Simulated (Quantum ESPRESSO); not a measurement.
# The K absorption edge of Cu

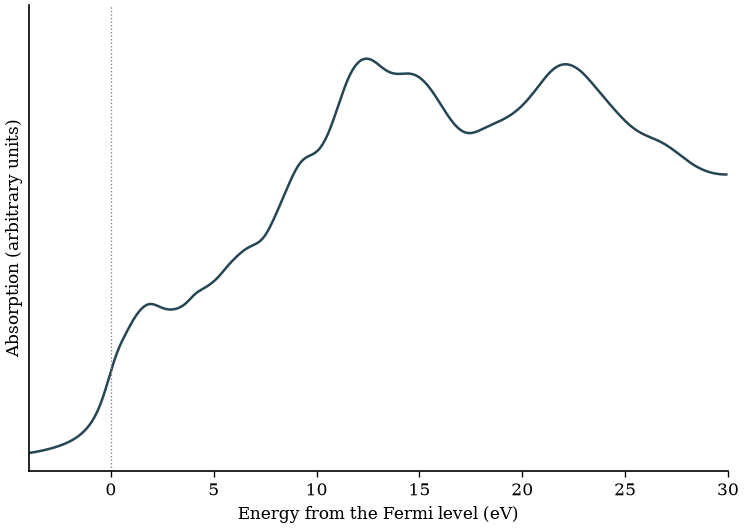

Copper (Cu) in the cubic space group Fm3̄m, with a = 3.615 Å. The absorbing Cu atom has 12 Cu at 2.56 Å as nearest neighbours. The Cu K edge was computed with PBE in Quantum ESPRESSO's XSpectra, from dipole transitions into the empty bands. One of the 13 atoms of the repeated cell carries a core hole, and the excited electron sits in the lowest empty state. The lines are broadened by a Lorentzian of 0.78 eV half width that widens to 1.75 eV at 25 eV.

A K edge shows transitions from the 1s level into empty p states on the absorbing atom. The highest maxima, equal to within 3 %, lie 12.4 and 22.1 eV above the Fermi level; a further maximum stands at 1.9 eV. It climbs through half its greatest height at 5.7 eV. The holes repeat every 5.7 Å, close enough that they may still act on each other.

Measured cost of the runs behind these results (PBE, Cu, cutoff 60 Ry), all on 4 MPI ranks of Intel Xeon 6975P-C (Granite Rapids), shared host:

| program | run | atoms | k-mesh | core hole | wall time |
| --- | --- | --- | --- | --- | --- |
| Quantum ESPRESSO's pw.x | SCF | 1 | 13×13×13 | – | 3.4 s |
| Quantum ESPRESSO's pw.x | SCF | 13 | 5×5×5 | XCH | 3.9 min |
| Quantum ESPRESSO's xspectra.x | absorption spectrum | 13 | 5×5×5 | XCH | 2.1 min |

Each time is that of one step. Some steps read the files of earlier runs, which need not all be listed here.

[This study's Quantum ESPRESSO runs used version 7.5.]
